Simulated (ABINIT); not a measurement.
# CsO₂ seen along its three axes

CsO₂ in the tetragonal space group I4/mmm, with a = 4.336 Å and c = 7.152 Å. The picture shows the structure after relaxing cell and atoms with PBEsol in ABINIT.

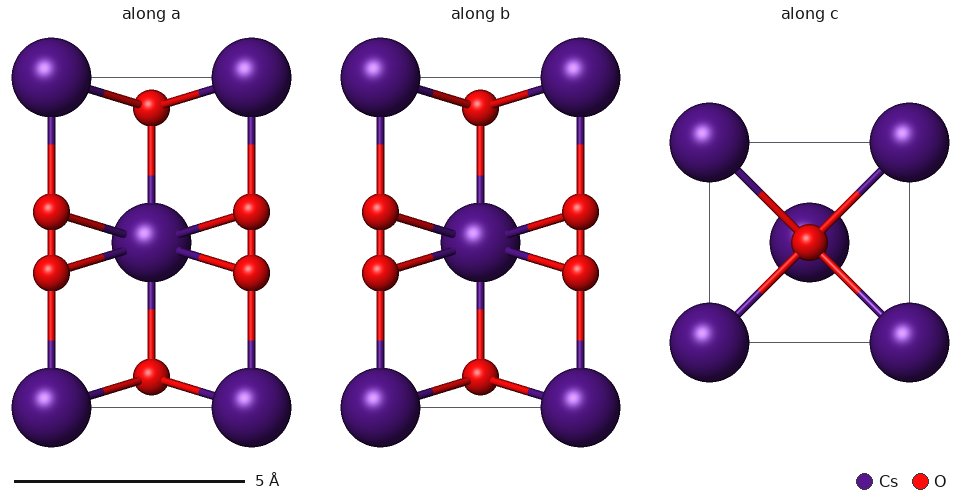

Down c the outline of the cell is a square, 4.34 Å on a side. The other two views show the cell's height c = 7.15 Å.

Atoms that lie behind one another merge in such a view: the 19 balls drawn show at 11 places down a, 11 places down b and 5 places down c.

Measured cost: 10 min on 8 MPI ranks of Intel Xeon at 2.50GHz (Skylake/Cascade Lake), shared host (ABINIT, relax cell and atoms, PBEsol, CsO2, 3 atoms, k-mesh 8×8×8, cutoff 544.2 eV).
